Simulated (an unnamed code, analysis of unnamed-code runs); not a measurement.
# Li2ZnCl4 (Fd-3m): Zn_i (6-fold void), q = +1

How does the lattice of Li2ZnCl4 (Fd-3m) respond to Zn_i (6-fold void) at charge +1, and which states lie at the filling edge? The model is a cell of 56 host atoms with 1 Zn put in.

Main program and level: unnamed code; plane-wave PAW DFT, PBEsol; relaxation and single points of a defect supercell at fixed charge in a uniform background.

### Step 1. Starting point

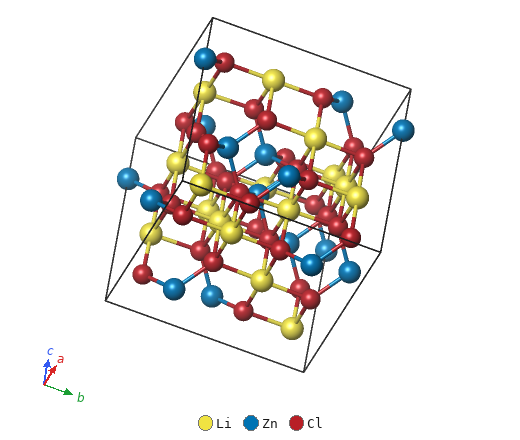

The starting structure, seen from a free direction (lithium yellow, zinc blue, chlorine red). Some periodic images of atoms are drawn too.

The cell holds 57 atoms: 16 Li, 9 Zn and 32 Cl. Its edges and angles: a = 10.232 Å, b = 10.232 Å, c = 10.232 Å, α = 90.0°, β = 90.0°, γ = 90.0°. It derives from Li2ZnCl4 (space group Fd-3m). Nearest the centre at fractional (0.500, 0.500, 0.753): Zn57 at 0.00 Å, Cl26 at 2.22 Å, Cl51 at 2.22 Å, Cl29 at 2.22 Å, Cl48 at 2.22 Å, Li12 at 2.23 Å, Li1 at 2.23 Å, Zn20 at 2.52 Å. The cell carries charge +1.

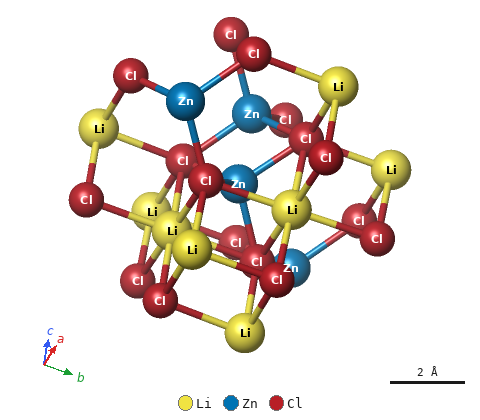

The atoms within 5 Å of the centre.

The host's dielectric constants go in as inputs: 3.24 for the electrons alone, 8.04 with the ions, from a response run on this crystal (DFPT, PBEsol) at that run's own cell.

The cell's shortest repeat is 10.2 Å.

The total moment is held at 1 μB.

### Step 2. Relaxing the atoms, PBEsol

Random displacements of about 0.05 Å break the site symmetry at the start, so that the relaxation can reach a distorted minimum if there is one. Forces are taken at the zone centre alone. The cell holds 1 electron fewer than the neutral one, with a uniform background that keeps it neutral on the whole. The electron count is odd, so at least one spin is unpaired; this run locks the moment at 1 μB.

qp1_M1.relax_smeared/input.yaml

```yaml
crystal:
  lattice:
    - [10.23227833, 0.0, 0.0]
    - [0.0, 10.23227833, 0.0]
    - [0.0, 0.0, 10.23227833]
  atoms:
    - { symbol: Li, position: [0.375, 0.375, 0.625] }
    - { symbol: Li, position: [0.375, 0.875, 0.125] }
    - { symbol: Li, position: [0.875, 0.375, 0.125] }
    - { symbol: Li, position: [0.875, 0.875, 0.625] }
    - { symbol: Li, position: [0.375, 0.125, 0.875] }
    - { symbol: Li, position: [0.375, 0.625, 0.375] }
    - { symbol: Li, position: [0.875, 0.125, 0.375] }
    - { symbol: Li, position: [0.875, 0.625, 0.875] }
    - { symbol: Li, position: [0.125, 0.125, 0.625] }
    - { symbol: Li, position: [0.125, 0.625, 0.125] }
    - { symbol: Li, position: [0.625, 0.125, 0.125] }
    - { symbol: Li, position: [0.625, 0.625, 0.625] }
    - { symbol: Li, position: [0.125, 0.375, 0.875] }
    - { symbol: Li, position: [0.125, 0.875, 0.375] }
    - { symbol: Li, position: [0.625, 0.375, 0.375] }
    - { symbol: Li, position: [0.625, 0.875, 0.875] }
    - { symbol: Zn, position: [0.0, 0.0, 0.0] }
    - { symbol: Zn, position: [0.0, 0.5, 0.5] }
    - { symbol: Zn, position: [0.5, 0.0, 0.5] }
    - { symbol: Zn, position: [0.5, 0.5, 0.0] }
    - { symbol: Zn, position: [0.25, 0.25, 0.25] }
    - { symbol: Zn, position: [0.25, 0.75, 0.75] }
    - { symbol: Zn, position: [0.75, 0.25, 0.75] }
    - { symbol: Zn, position: [0.75, 0.75, 0.25] }
    - { symbol: Cl, position: [0.37837204, 0.12162796, 0.12162796] }
    - { symbol: Cl, position: [0.37837204, 0.62162796, 0.62162796] }
    - { symbol: Cl, position: [0.87837204, 0.12162796, 0.62162796] }
    - { symbol: Cl, position: [0.87837204, 0.62162796, 0.12162796] }
    - { symbol: Cl, position: [0.37162796, 0.37162796, 0.87162796] }
    - { symbol: Cl, position: [0.37162796, 0.87162796, 0.37162796] }
    - { symbol: Cl, position: [0.87162796, 0.37162796, 0.37162796] }
    - { symbol: Cl, position: [0.87162796, 0.87162796, 0.87162796] }
    - { symbol: Cl, position: [0.37837204, 0.37837204, 0.37837204] }
    - { symbol: Cl, position: [0.37837204, 0.87837204, 0.87837204] }
    - { symbol: Cl, position: [0.87837204, 0.37837204, 0.87837204] }
    - { symbol: Cl, position: [0.87837204, 0.87837204, 0.37837204] }
    - { symbol: Cl, position: [0.37162796, 0.12837204, 0.62837204] }
    - { symbol: Cl, position: [0.37162796, 0.62837204, 0.12837204] }
    - { symbol: Cl, position: [0.87162796, 0.12837204, 0.12837204] }
    - { symbol: Cl, position: [0.87162796, 0.62837204, 0.62837204] }
    - { symbol: Cl, position: [0.12837204, 0.37162796, 0.62837204] }
    - { symbol: Cl, position: [0.12837204, 0.87162796, 0.12837204] }
    - { symbol: Cl, position: [0.62837204, 0.37162796, 0.12837204] }
    - { symbol: Cl, position: [0.62837204, 0.87162796, 0.62837204] }
    - { symbol: Cl, position: [0.12837204, 0.12837204, 0.87162796] }
    - { symbol: Cl, position: [0.12837204, 0.62837204, 0.37162796] }
    - { symbol: Cl, position: [0.62837204, 0.12837204, 0.37162796] }
    - { symbol: Cl, position: [0.62837204, 0.62837204, 0.87162796] }
    - { symbol: Cl, position: [0.12162796, 0.37837204, 0.12162796] }
    - { symbol: Cl, position: [0.12162796, 0.87837204, 0.62162796] }
    - { symbol: Cl, position: [0.62162796, 0.37837204, 0.62162796] }
    - { symbol: Cl, position: [0.62162796, 0.87837204, 0.12162796] }
    - { symbol: Cl, position: [0.12162796, 0.12162796, 0.37837204] }
    - { symbol: Cl, position: [0.12162796, 0.62162796, 0.87837204] }
    - { symbol: Cl, position: [0.62162796, 0.12162796, 0.87837204] }
    - { symbol: Cl, position: [0.62162796, 0.62162796, 0.37837204] }
  supercell: [1, 1, 1]
  defects: [{ interstitial: { symbol: Zn, position: [0.5, 0.5, 0.753276] } }]
total_charge: 1
basis:
  ecutwfc: 420
  xc_grid: 2
hamiltonian:
  xc: pbesol
  pseudopotentials: { kind: paw, paw: { folder: soft_1 }, xc_functional: pbe }
kpoints:
  mp_grid: { grid: [1, 1, 1] }
magnetization:
  spin_polarized: true
  initial_magnetization: 1
  spin_locking: { lock_magnetization: hard }
scf:
  occupations: { method: fermi_dirac, width: 0.01 }
  max_iter: 80
output:
  forces: true
  charged_corrections: { epsilon: 3.24, static_epsilon: 8.04 }
relax:
  f_tol: 0.01
  max_steps: 80
  random_displacement: { amplitude: 0.05, seed: 5662 }
checkpoint:
  write: "../qp1_M1.relax_smeared.run"
  compress: false
  write_wavefunctions: true
  write_every: 100000
```

Started as:

```bash
$ dft run input.yaml --threads 4 --pin off --max-ram 7536MiB --backend cpu --events-out ev --progress --plain --runs-dir out
```

Numbers of over 12 decimals in the logs are rounded to 6 here.

Output:

```text
[... repeated set-up lines and file paths are left out, and long positions are rounded to six places ...]
Engine: dft, aarch64-unknown-linux-gnu
Pseudopotentials: kind: paw
Pseudopotential: Li, paw, valence charge 3, recommended cutoff 420 eV (normal), soft_1/Li.paw
Pseudopotential: Zn, paw, valence charge 12, recommended cutoff 420 eV (normal), soft_1/Zn.paw
Pseudopotential: Cl, paw, valence charge 7, recommended cutoff 420 eV (normal), soft_1/Cl.paw
Functional definition: PBEsol
  exchange = pbesol_x
  correlation = pbesol_c
Crystal: 57 atoms, lattice volume = 1071.315 Å³
Basis set: ecut = 420 eV, 20863 PW (Γ), exchange–correlation on 144×144×144 points (8 copies of the dense FFT grid, shifted against one another)
Bands: 247, of which v1, the nominal top of the filled ones, is band 190 counted from 1 (189 counted from 0)
Symmetry: 1 space group operations
k-points: 1
Non-local potential: Li, projectors of the file, l = 0: 3, l = 1: 2, l = 2: 1
Non-local potential: Zn, projectors of the file, l = 0: 2, l = 1: 2, l = 2: 3, l = 3: 1
Non-local potential: Cl, projectors of the file, l = 0: 2, l = 1: 2, l = 2: 1
PAW form: soft (Blöchl's): semilocal exchange-correlation on the pseudo side does not see the compensation charge
PAW frozen core: Zn, regenerated for the run's functional, and the local potential with it (the file was generated under x = pbe(κ = 0.804, μ = 0.219515), c = pbe(β = 0.066725))
PAW frozen core: Cl, regenerated for the run's functional, and the local potential with it (the file was generated under x = pbe(κ = 0.804, μ = 0.219515), c = pbe(β = 0.066725))
PAW one-centre angular grid: Li, 110 points (default); XC on 64 Gauss nodes
PAW one-centre angular grid: Zn, 590 points (default); XC on 64 Gauss nodes
PAW one-centre angular grid: Cl, 110 points (default); XC on 64 Gauss nodes
Initial density: superposition of atomic densities (chi_scale 0.1, normalization cell, long waves kept (reshape's long-wave potential 0.46 eV rms))
Starting moments: Σ|m| = 1 μB on 57 of 57 sites
Initial wavefunctions: pseudopotential atomic-orbital guess
Functional: x = pbesol(κ = 0.804, μ = 0.123457), c = pbesol(β = 0.046)
SCF iter   1: F=—  HF=-66830.189572 eV  |F-HF|=—  |Δ(HF+E_count)|=         —  Δρ=4.72e-2 (↑4.59e-2 ↓4.72e-2)  dr2=6.56e1  dr2_m=5.93e-2  M=1.000 μB ∫|m|=1.008 μB  β_m=0.30  ethr=3.10e-3  ⟨swp⟩=7.0  Hψ=2524  notcnv=0  defer=92
preconditioner: auto → Resta (q_TF=auto, 2.294 Å⁻¹)  ε∞=3.4  [insulator: Δε(μ)=0.481 eV  Ē_g=13.752 eV  σ=0.010 eV  W_gap=1.00  n_scr=202 (ndim 8)  ℏωp=21.1 eV  f_vac=0.000  D(μ)=0.00/eV (n_scr^D=0)  ε∞_Penn≈3.4]
spin=Collinear: Resta preconditioning applied to the charge; magnetization (m = ρ↑ − ρ↓) channel mixes plain (no charge-response kernel on spin).
SCF iter   2: F=—  HF=-66812.418946 eV  |F-HF|=—  |Δ(HF+E_count)|=    1.78e1  Δρ=2.15e-2 (↑2.03e-2 ↓2.15e-2)  dr2=1.56e1  dr2_m=2.10e-2  M=1.000 μB ∫|m|=1.010 μB  β_m=0.41  ethr=3.10e-3  ⟨swp⟩=3.0  Hψ=873  notcnv=0  defer=105
SCF iter   3: F=—  HF=-66807.377862 eV  |F-HF|=—  |Δ(HF+E_count)|=    5.04e0  Δρ=5.21e-3 (↑4.63e-3 ↓5.21e-3)  dr2=1.24e0  dr2_m=3.28e-3  M=1.000 μB ∫|m|=1.027 μB  β_m=0.53  ethr=3.10e-3  ⟨swp⟩=3.0  Hψ=873  notcnv=0  defer=105
SCF iter   4: F=—  HF=-66807.304483 eV  |F-HF|=—  |Δ(HF+E_count)|=   7.34e-2  Δρ=2.15e-3 (↑2.15e-3 ↓2.10e-3)  dr2=1.83e-1  dr2_m=4.38e-4  M=1.000 μB ∫|m|=1.049 μB  β_m=0.77  ethr=3.28e-4  ⟨swp⟩=3.5  Hψ=784  notcnv=0  defer=105
SCF iter   5: F=—  HF=-66807.472624 eV  |F-HF|=—  |Δ(HF+E_count)|=   1.68e-1  Δρ=1.28e-3 (↑1.28e-3 ↓1.26e-3)  dr2=4.00e-2  dr2_m=4.88e-5  M=1.000 μB ∫|m|=1.065 μB  β_m=0.73  ethr=4.83e-5  ⟨swp⟩=4.0  Hψ=727  notcnv=0  defer=105
SCF iter   6: F=—  HF=-66807.466250 eV  |F-HF|=—  |Δ(HF+E_count)|=   6.37e-3  Δρ=6.09e-4 (↑6.09e-4 ↓5.61e-4)  dr2=1.00e-2  dr2_m=3.94e-5  M=1.000 μB ∫|m|=1.067 μB  β_m=0.60  ethr=1.05e-5  ⟨swp⟩=4.0  Hψ=787  notcnv=0  defer=105
SCF iter   7: F=—  HF=-66807.463232 eV  |F-HF|=—  |Δ(HF+E_count)|=   3.02e-3  Δρ=1.62e-4 (↑1.59e-4 ↓1.62e-4)  dr2=6.85e-4  dr2_m=7.79e-7  M=1.000 μB ∫|m|=1.067 μB  β_m=0.79  ethr=2.64e-6  ⟨swp⟩=3.5  Hψ=689  notcnv=0  defer=105
SCF iter   8: F=—  HF=-66807.464929 eV  |F-HF|=—  |Δ(HF+E_count)|=   1.70e-3  Δρ=4.44e-5 (↑4.44e-5 ↓4.24e-5)  dr2=8.20e-5  dr2_m=4.81e-7  M=1.000 μB ∫|m|=1.067 μB  β_m=0.79  ethr=1.81e-7  ⟨swp⟩=2.0  Hψ=771  notcnv=0  defer=105
SCF iter   9: F=—  HF=-66807.465001 eV  |F-HF|=—  |Δ(HF+E_count)|=   7.21e-5  Δρ=2.69e-5 (↑2.69e-5 ↓2.64e-5)  dr2=1.86e-5  dr2_m=1.46e-8  M=1.000 μB ∫|m|=1.068 μB  β_m=0.67  ethr=2.16e-8  ⟨swp⟩=2.5  Hψ=737  notcnv=0  defer=105
SCF iter  10: F=—  HF=-66807.465000 eV  |F-HF|=—  |Δ(HF+E_count)|=   1.57e-6  Δρ=1.14e-5 (↑1.14e-5 ↓1.10e-5)  dr2=3.34e-6  dr2_m=7.29e-9  M=1.000 μB ∫|m|=1.067 μB  β_m=0.61  ethr=4.91e-9  ⟨swp⟩=2.0  Hψ=672  notcnv=0  defer=105
SCF iter  11: F=-66807.465001 eV  HF=-66807.465000 eV  |F-HF|=5.42e-7  |Δ(HF+E_count)|=   7.00e-7  Δρ=3.01e-6 (↑3.00e-6 ↓3.01e-6)  dr2=3.71e-7  dr2_m=2.22e-9  M=1.000 μB ∫|m|=1.067 μB  ethr=6.60e-10  ⟨swp⟩=4.0  Hψ=1416  notcnv=0
SCF 1 converged in 11 iterations: F = -66807.465001 eV  dr2 = 3.71e-7
  greatest PAW one-centre occupation: 1.000 electrons in one spin orbital (limit 2), on the Li atom at site 11 (counted from 0), in its partial waves of l = 0
relax step   1: F+E_penalty+E_count = -66807.46500089 eV  Δ(F+E_penalty+E_count) = +0.000e0 eV  max|allowed force component| = 1.670e0 eV/Å  Δτ_max = 0.0000 Å  (11 SCF iters, dr2 threshold 2.50e-6 eV, accepted)
[... the SCF cycles and remarks between the steps are left out from here to the last step ...]
relax step   2: F+E_penalty+E_count = -66808.78679812 eV  Δ(F+E_penalty+E_count) = -1.322e0 eV  max|allowed force component| = 8.182e-1 eV/Å  Δτ_max = 0.1694 Å  (6 SCF iters, dr2 threshold 1.00e-4 eV, accepted)
relax step   3: F+E_penalty+E_count = -66809.43004587 eV  Δ(F+E_penalty+E_count) = -6.432e-1 eV  max|allowed force component| = 6.170e-1 eV/Å  Δτ_max = 0.2000 Å  (7 SCF iters, dr2 threshold 4.18e-5 eV, accepted)
relax step   4: F+E_penalty+E_count = -66809.74112152 eV  Δ(F+E_penalty+E_count) = -3.111e-1 eV  max|allowed force component| = 5.637e-1 eV/Å  Δτ_max = 0.2000 Å  (6 SCF iters, dr2 threshold 9.14e-5 eV, accepted)
relax step   5: F+E_penalty+E_count = -66809.81512018 eV  Δ(F+E_penalty+E_count) = -7.400e-2 eV  max|allowed force component| = 3.251e-1 eV/Å  Δτ_max = 0.1947 Å  (6 SCF iters, dr2 threshold 1.00e-4 eV, accepted)
relax step   6: F+E_penalty+E_count = -66809.90392527 eV  Δ(F+E_penalty+E_count) = -8.881e-2 eV  max|allowed force component| = 2.721e-1 eV/Å  Δτ_max = 0.1039 Å  (6 SCF iters, dr2 threshold 3.52e-5 eV, accepted)
relax step   7: F+E_penalty+E_count = -66809.93193436 eV  Δ(F+E_penalty+E_count) = -2.801e-2 eV  max|allowed force component| = 5.442e-2 eV/Å  Δτ_max = 0.0597 Å  (6 SCF iters, dr2 threshold 2.46e-5 eV, accepted)
relax step   8: F+E_penalty+E_count = -66809.93447425 eV  Δ(F+E_penalty+E_count) = -2.540e-3 eV  max|allowed force component| = 1.596e-2 eV/Å  Δτ_max = 0.0124 Å  (7 SCF iters, dr2 threshold 1.85e-7 eV, accepted)
relax step   9: F+E_penalty+E_count = -66809.93520819 eV  Δ(F+E_penalty+E_count) = -7.339e-4 eV  max|allowed force component| = 2.173e-2 eV/Å  Δτ_max = 0.0186 Å  (7 SCF iters, accepted)
SCF iter   1: F=—  HF=-66809.934524 eV  |F-HF|=—  |Δ(HF+E_count)|=         —  Δρ=1.19e-4 (↑1.14e-4 ↓1.19e-4)  dr2=3.12e-4  dr2_m=1.35e-6  M=1.000 μB ∫|m|=1.067 μB  β_m=0.30  ethr=1.04e-6  ⟨swp⟩=6.0  Hψ=1359  notcnv=0  defer=104
SCF iter   2: F=—  HF=-66809.934464 eV  |F-HF|=—  |Δ(HF+E_count)|=   5.97e-5  Δρ=8.49e-5 (↑8.10e-5 ↓8.49e-5)  dr2=1.54e-4  dr2_m=7.02e-7  M=1.000 μB ∫|m|=1.067 μB  β_m=0.65  ethr=8.24e-8  ⟨swp⟩=1.0  Hψ=570  notcnv=0  defer=104
SCF iter   3: F=—  HF=-66809.934400 eV  |F-HF|=—  |Δ(HF+E_count)|=   6.42e-5  Δρ=1.12e-5 (↑1.12e-5 ↓1.12e-5)  dr2=4.76e-6  dr2_m=1.60e-8  M=1.000 μB ∫|m|=1.067 μB  β_m=0.63  ethr=4.05e-8  ⟨swp⟩=2.0  Hψ=672  notcnv=0  defer=104
SCF iter   4: F=—  HF=-66809.935353 eV  |F-HF|=—  |Δ(HF+E_count)|=   9.53e-4  Δρ=5.73e-6 (↑5.73e-6 ↓5.63e-6)  dr2=1.18e-6  dr2_m=4.24e-9  M=1.000 μB ∫|m|=1.067 μB  β_m=0.75  ethr=1.26e-9  ⟨swp⟩=2.0  Hψ=737  notcnv=0  defer=104
SCF iter   5: F=—  HF=-66809.935353 eV  |F-HF|=—  |Δ(HF+E_count)|=   4.14e-8  Δρ=2.44e-6 (↑2.39e-6 ↓2.44e-6)  dr2=3.00e-7  dr2_m=3.58e-10  M=1.000 μB ∫|m|=1.067 μB  β_m=0.66  ethr=3.11e-10  ⟨swp⟩=2.0  Hψ=737  notcnv=0  defer=104
SCF iter   6: F=-66809.935353 eV  HF=-66809.935353 eV  |F-HF|=3.33e-8  |Δ(HF+E_count)|=   6.13e-8  Δρ=1.02e-6 (↑1.02e-6 ↓1.00e-6)  dr2=5.93e-8  dr2_m=3.40e-11  M=1.000 μB ∫|m|=1.067 μB  ethr=2.64e-11  ⟨swp⟩=4.0  Hψ=1498  notcnv=0
SCF 10 converged in 6 iterations: F = -66809.935353 eV  dr2 = 5.93e-8
relax step  10: F+E_penalty+E_count = -66809.93535256 eV  Δ(F+E_penalty+E_count) = -1.444e-4 eV  max|allowed force component| = 3.176e-3 eV/Å  Δτ_max = 0.0033 Å  (6 SCF iters, accepted)
NSCF: frozen V_eff on 1 k-points
the band table was solved once a step of the walk had ended and its energy, with any forces and stress, was formed, with the checks that follow a solve (2455 applications of the Hamiltonian). They found nothing against the state; [...]
SCF converged after 6 iterations
Stability checked in part: among states of this total moment the steps that led to this state did not find it unstable. No probe was made; neither looks for a lower state of another moment (fixed_total_moment; see scf.lower_state_search)
Magnetization: 1.0000 μB (190.0000 up, 189.0000 down)
Absolute magnetization: 1.0784 μB (∫|ρ↑−ρ↓|, with the PAW one-centre terms)
Spin contamination: 0.0015 ħ² per cell (⟨S²⟩ above its minimum at these occupations)
Per-site moments (μB) at R_I (Å): [(0.000187873, 0.966984), (0.000520299, 1.022504), (0.000519604, 1.022520), [... 54 left out ...]
Free energy (F): -66809.935353 eV
Harris-Foulkes:  -66809.935353 eV  (|F-HF|=3.33e-8)
Internal energy: -66809.935353 eV  (E = F + TS)
E sigma→0 (E₀):  -66809.935353 eV
Fermi energy:    5.139106 (↑ 5.739327, ↓ 3.901250) eV
--- Per-component energies (eV) ---
  E_band       = -2065.198850
  E_kinetic    = 6476.364433
  E_local      = -30467.223395  (includes V_loc(G=0)·N_el)
  E_nonlocal   = 8113.408838
  E_hartree    = 11165.902694
  E_xc         = -4241.905633
  E_vxc        = -4354.944625  (∫ρ·V_xc dr)
  E_paw        = -37649.487416  (= ΣΔE_a)
  E_vpaw       = -4164.612635  (= ΣTr[D̂ρ^β])
  E_aug_tail   = 0.005364  (compensation charges beyond the density's cutoff)
  E_ewald      = -20216.686271
  E_core_change = 9.686033  (= ΣΔE_core)
  E_smearing   = -0.000000  (= −TS)
  E_closure    = 0.000000  (closes the sum)
  E_deformation_potential = 10.980370  (in the stress; not in F)
  Σ components = -66809.935353   (vs F -66809.935353, Δ=0.00e0)
--- Forces (eV/Å), atoms counted from 1 ---
  atom   1  Li    -0.00033508    -0.00001285     0.00024740
  atom   2  Li     0.00052207     0.00025319     0.00013992
  [... 9 atoms left out ...]
  atom  12  Li     0.00002911     0.00058131     0.00157528
  [... 7 atoms left out ...]
  atom  20  Zn    -0.00027122     0.00049141     0.00260262
  [... 1 atom left out ...]
  atom  22  Zn    -0.00030134     0.00037097    -0.00149185
  atom  23  Zn     0.00013303    -0.00057113    -0.00170130
  [... 2 atoms left out ...]
  atom  26  Cl     0.00191231    -0.00133882     0.00239605
  [... 2 atoms left out ...]
  atom  29  Cl     0.00010068    -0.00019139     0.00146546
  [... 18 atoms left out ...]
  atom  48  Cl    -0.00132967    -0.00132112     0.00005823
  [... 2 atoms left out ...]
  atom  51  Cl    -0.00119036     0.00189001     0.00266602
  [... 5 atoms left out ...]
  atom  57  Zn     0.00159992     0.00136147    -0.00317621
  max |Σ_I F_I| component: 1.41e-5 eV/Å
--- Charged-cell corrections in eV (Makov–Payne, q = +1.000 e, ε = 8.040) ---
  F (periodic)     = -66809.935353  (uncorrected; the corrections below are reported, never added to it)
  E_corr1          = +0.248312  (monopole, q²α_M/2εL)
  F Makov-Payne    = -66809.687040  (F + E_corr1; no measured alignment; for a localised charge, not one spread in a band: unchecked)
  no potential alignment in this run, which stands beside a crystal: run the host's input off dft write-host-input, and read the two finished runs by dft place-levels (neither reads a slab, a wire or a sheet, whose cell leaves a vacuum)
--- Band table (eV) ---
  k-point 0 ↑: bands = ["-40.5382", "-40.5375", "-40.4908", "-40.4901", [... 239 left out ...] "12.1185", "12.1324", "12.1336", "12.1684"]
  k-point 0 ↓: bands = ["-40.5381", "-40.5374", "-40.4891", "-40.4884", [... 239 left out ...] "12.1318", "12.1504", "12.1511", "12.1772"]
--- Relaxed structure (10 steps of the walk, 10 accepted, 0 SCFs on fresh bases) ---
  F+E_penalty+E_count = -66809.93535256 eV   max|allowed force component| = 3.176e-3 eV/Å
  atoms:
    - { symbol: Li, position: [0.343783, 0.343034, 0.599238] }
    - { symbol: Li, position: [0.374921, 0.880139, 0.128907] }
    [... 9 atoms left out ...]
    - { symbol: Li, position: [0.657628, 0.656855, 0.599140] }
    [... 7 atoms left out ...]
    - { symbol: Zn, position: [0.500785, 0.500029, 0.032669] }
    [... 1 atom left out ...]
    - { symbol: Zn, position: [0.243336, 0.757346, 0.758557] }
    - { symbol: Zn, position: [0.758067, 0.242624, 0.758563] }
    [... 2 atoms left out ...]
    - { symbol: Cl, position: [0.381957, 0.618707, 0.635610] }
    [... 2 atoms left out ...]
    - { symbol: Cl, position: [0.345737, 0.345022, 0.851592] }
    [... 18 atoms left out ...]
    - { symbol: Cl, position: [0.655636, 0.654900, 0.851689] }
    [... 2 atoms left out ...]
    - { symbol: Cl, position: [0.619412, 0.381244, 0.635613] }
    [... 5 atoms left out ...]
    - { symbol: Zn, position: [0.500645, 0.499963, 0.793545] }
```

Run time: 2.2 min. Hardware: 4 threads of Arm Neoverse V1, shared host; peak memory 1.7 GiB.

[end of part 1 of 2]

[Logs are printed without paths, hosts, clocks, repeated set-up lines and the standing remarks that a program may print on its own settings, such as how far it seeks lower states.]

[Hosts, paths, dates, database ids (printed as entryN), source tags and the programs' standing remarks are cut or masked in the printed files.]

[A defect's name tells the site on which it was built; relaxed atoms can leave that site.]

[For some hosts the program warned that the k-mesh of the response run may be too coarse for force constants and the static dielectric constant; such warnings are not shown here.]
